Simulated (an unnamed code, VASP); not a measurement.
# Cross-check of CsI between VASP and the unnamed code

One calculation is typed for both programs; each brings its own data sets and cutoff. How far apart do they land?

Program: the unnamed code. Level of theory: plane waves, with VASP 6.6.1 beside it; band structure at HSE06. Results are calculated unless marked as measured.

### 1. Starting point

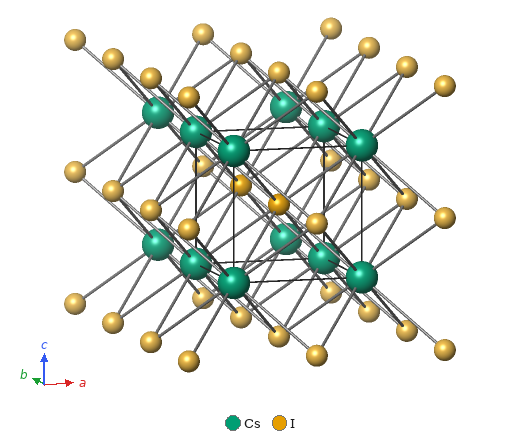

The starting structure, seen slightly off an axis (caesium teal, iodine orange). 1×2×1 cells are drawn. Some periodic images of atoms are drawn too.

Structure file:

```cif
data_structure
_symmetry_space_group_name_H-M 'P 1'
_symmetry_Int_Tables_number 1
_cell_length_a 4.5667
_cell_length_b 4.5667
_cell_length_c 4.5667
_cell_angle_alpha 90.000
_cell_angle_beta 90.000
_cell_angle_gamma 90.000
_cell_volume 95.24
loop_
_atom_site_label
_atom_site_type_symbol
_atom_site_fract_x
_atom_site_fract_y
_atom_site_fract_z
_atom_site_occupancy
Cs1 Cs 0.00000 0.00000 0.00000 1
I2 I 0.50000 0.50000 0.50000 1
```

### 2. VASP: band structure, HSE06

Levels along a path test the potential and the projectors away from the mesh points.

Lines of VASP's logs that name or quote its potential files are left out.

File INCAR:

```
SYSTEM = CsI
PREC = Accurate
ENCUT = 350
EDIFF = 1E-06
NELM = 100
ISMEAR = 0
SIGMA = 0.03
LREAL = .FALSE.
ALGO = Normal
LHFCALC = .TRUE.
AEXX = 0.25
GGA = PE
HFSCREEN = 0.2
LASPH = .TRUE.
NBANDS = 20
PRECFOCK = Fast
LORBIT = 11
LWAVE = .FALSE.
LCHARG = .FALSE.
KPAR = 2
```

File POSCAR:

```
CsI
1.0
    4.5667000000      0.0000000000      0.0000000000
    0.0000000000      4.5667000000      0.0000000000
    0.0000000000      0.0000000000      4.5667000000
Cs I
1 1
Direct
    0.0000000000      0.0000000000      0.0000000000
    0.5000000000      0.5000000000      0.5000000000
```

File KPOINTS:

```
Automatic mesh
0
Gamma
3 3 3
0 0 0
```

File KPOINTS_OPT:

```
Line mode
10
Line-mode
Reciprocal
  0.00000000   0.00000000   0.00000000 GAMMA
  0.00000000   0.50000000   0.00000000 X

  0.00000000   0.50000000   0.00000000 X
  0.50000000   0.50000000   0.00000000 M

  0.50000000   0.50000000   0.00000000 M
  0.00000000   0.00000000   0.00000000 GAMMA

  0.00000000   0.00000000   0.00000000 GAMMA
  0.50000000   0.50000000   0.50000000 R

  0.50000000   0.50000000   0.50000000 R
  0.00000000   0.50000000   0.00000000 X

  0.50000000   0.50000000   0.00000000 M
  0.50000000   0.50000000   0.50000000 R
```

Potentials, in the order of the species: Cs_sv and I (PBE family, release 64).

Command:

```sh
mpirun -np 4 vasp_std
```

Numbers of over 12 decimals in the logs are rounded to 6 here.

The program printed:

```text
[banner, memory and clock lines left out]
running    4 mpi-ranks, on    1 nodes
 distrk:  each k-point on    2 cores,    2 groups
 distr:  one band on    1 cores,    2 groups

 POSCAR found type information on POSCAR CsI
 POSCAR found :  2 types and       2 ions
 LDA part: xc-table for (Slater+PW92), standard interpolation
 found WAVECAR, reading the header
 POSCAR, INCAR and KPOINTS ok, starting setup
 FFT: planning ... GRIDC
 FFT: planning ... GRID_SOFT
 FFT: planning ... GRID
 reading WAVECAR
 the WAVECAR file was read successfully
 initial charge from wavefunction
 entering main loop
       N       E                     dE             d eps       ncg     rms          rms(c)
DAV:   1    -0.629726814029E+01   -0.62973E+01   -0.78746E-01   160   0.480E+00    0.413E+00
DAV:   2    -0.630500836736E+01   -0.77402E-02   -0.17005E-02   184   0.615E-01    0.287E+00
DAV:   3    -0.630327742330E+01    0.17309E-02   -0.50661E-04   176   0.130E-01    0.172E+00
DAV:   4    -0.630269220441E+01    0.58522E-03   -0.26856E-04   196   0.859E-02    0.103E+00
DAV:   5    -0.630252880517E+01    0.16340E-03   -0.92740E-05   196   0.516E-02    0.614E-01
DAV:   6    -0.630248646431E+01    0.42341E-04   -0.26836E-05   196   0.297E-02    0.363E-01
DAV:   7    -0.630247678726E+01    0.96771E-05   -0.10933E-05   188   0.191E-02    0.211E-01
DAV:   8    -0.630247754726E+01   -0.76000E-06   -0.45895E-06   196   0.124E-02
   1 F= -.63024775E+01 E0= -.63024775E+01  d E =-.207146E-31
 Start KPOINTS_OPT (optional k-point list driver)
k-point batch [1-4\60]
       N       E                     dE             ncg
DAV:   1    -0.105149850412E+03   -0.17930E+03      160
DAV:   2    -0.409544368878E+03   -0.30439E+03      176
DAV:   3    -0.445153153048E+03   -0.35609E+02      212
DAV:   4    -0.445880421396E+03   -0.72727E+00      248
DAV:   5    -0.445886487519E+03   -0.60661E-02      224
DAV:   6    -0.445886577730E+03   -0.90211E-04      244
DAV:   7    -0.445886578364E+03   -0.63403E-06      196
[...]
k-point batch [57-60\60]
       N       E                     dE             ncg
DAV:   1    -0.222712926886E+03   -0.19540E+04      160
DAV:   2    -0.455797693247E+03   -0.23308E+03      228
DAV:   3    -0.476160729651E+03   -0.20363E+02      188
DAV:   4    -0.476565674539E+03   -0.40494E+00      248
DAV:   5    -0.476568135341E+03   -0.24608E-02      208
DAV:   6    -0.476568145400E+03   -0.10059E-04      248
DAV:   7    -0.476568145450E+03   -0.50165E-07      192
```

Parts of OUTCAR (step 2):

```text
ion  position               nearest neighbor table
   1  0.000  0.000  0.000-
   2  0.500  0.500  0.500-

  LATTYP: Found a simple cubic cell.
 ALAT       =     4.5667000000

 Subroutine GETGRP returns: Found 48 space group operations
 (whereof 48 operations were pure point group operations)

The static configuration has the point symmetry O_h .

 Found      4 irreducible k-points:

   k-points           NKPTS =      4   k-points in BZ     NKDIM =     27   number of bands    NBANDS=     20

   dimension x,y,z NGX =    28 NGY =   28 NGZ =   28
   dimension x,y,z NGXF=    56 NGYF=   56 NGZF=   56

   ENCUT  =  350.0 eV  25.72 Ry    5.07 a.u.   6.97  6.97  6.97*2*pi/ulx,y,z

   NELECT =      16.0000    total number of electrons

 k-points in reciprocal lattice and weights: Automatic mesh
   0.00000000  0.00000000  0.00000000       0.037
   0.33333333  0.00000000  0.00000000       0.222
   0.33333333  0.33333333  0.00000000       0.444
   0.33333333  0.33333333  0.33333333       0.296

  exchange ACFDT corr.  =         0.00000000  see jH, gK, PRB 81, 115126

 average (electrostatic) potential at core
       1 -44.4173       2 -89.4186

 E-fermi :   0.2536

 k-point     1 :       0.0000    0.0000    0.0000
  band No.  band energies     occupation
    ...
      4      -7.4449      2.00000
      5      -7.4449      2.00000
      6       0.0085      2.00000
      7       0.0085      2.00000
      8       0.0085      2.00000
      9       4.9963      0.00000
     10       5.2733      0.00000
     11       5.2733      0.00000
     12       9.0975      0.00000
     13       9.0975      0.00000
    ...

 k-point     2 :       0.3333    0.0000    0.0000
  band No.  band energies     occupation
    ...
      4      -7.3921      2.00000
      5      -7.3921      2.00000
      6      -1.2236      2.00000
      7      -0.1060      2.00000
      8      -0.1060      2.00000
      9       5.9444      0.00000
     10       6.7672      0.00000
     11       7.2966      0.00000
     12       8.7522      0.00000
     13       9.0395      0.00000
    ...

 k-point     3 :       0.3333    0.3333    0.0000
  band No.  band energies     occupation
    ...
      4      -7.6128      2.00000
      5      -7.3561      2.00000
      6      -0.9593      2.00000
      7      -0.6660      2.00000
      8       0.0015      2.00000
      9       5.9211      0.00000
     10       6.4874      0.00000
     11       7.6285      0.00000
     12       8.3036      0.00000
     13       8.4946      0.00000
    ...

  energy-cutoff  :      350.00
  volume of cell :       95.24
      direct lattice vectors                 reciprocal lattice vectors
     4.566700000  0.000000000  0.000000000     0.218976504  0.000000000  0.000000000
     0.000000000  4.566700000  0.000000000     0.000000000  0.218976504  0.000000000
     0.000000000  0.000000000  4.566700000     0.000000000  0.000000000  0.218976504

 POSITION                                       TOTAL-FORCE (eV/Angst)
 -----------------------------------------------------------------------------------
      0.00000      0.00000      0.00000         0.000000      0.000000      0.000000
      2.28335      2.28335      2.28335         0.000000      0.000000      0.000000
 -----------------------------------------------------------------------------------
    total drift:                               -0.000012     -0.000009      0.000009

  FREE ENERGIE OF THE ION-ELECTRON SYSTEM (eV)
  ---------------------------------------------------
  free  energy   TOTEN  =        -6.3024775473 eV

  energy  without entropy=       -6.3024775473  energy(sigma->0) =       -6.30247755

 total charge
# of ion       s       p       d       tot
------------------------------------------
    1        2.148   4.740   0.025   6.913
    2        1.493   2.929   0.002   4.424
--------------------------------------------------
tot          3.641   7.670   0.026  11.337

[... 1 further part left out ...]
```

[end of part 1 of 2]

[Lines on the potential files, build, host, timing and source positions are cut from VASP's logs without a mark.]

[Logs are printed without paths, hosts, clocks, repeated set-up lines and the standing remarks that a program may print on its own settings, such as how far it seeks lower states.]

[Hosts, paths, dates, database ids (printed as entryN), source tags and the programs' standing remarks are cut or masked in the printed files.]
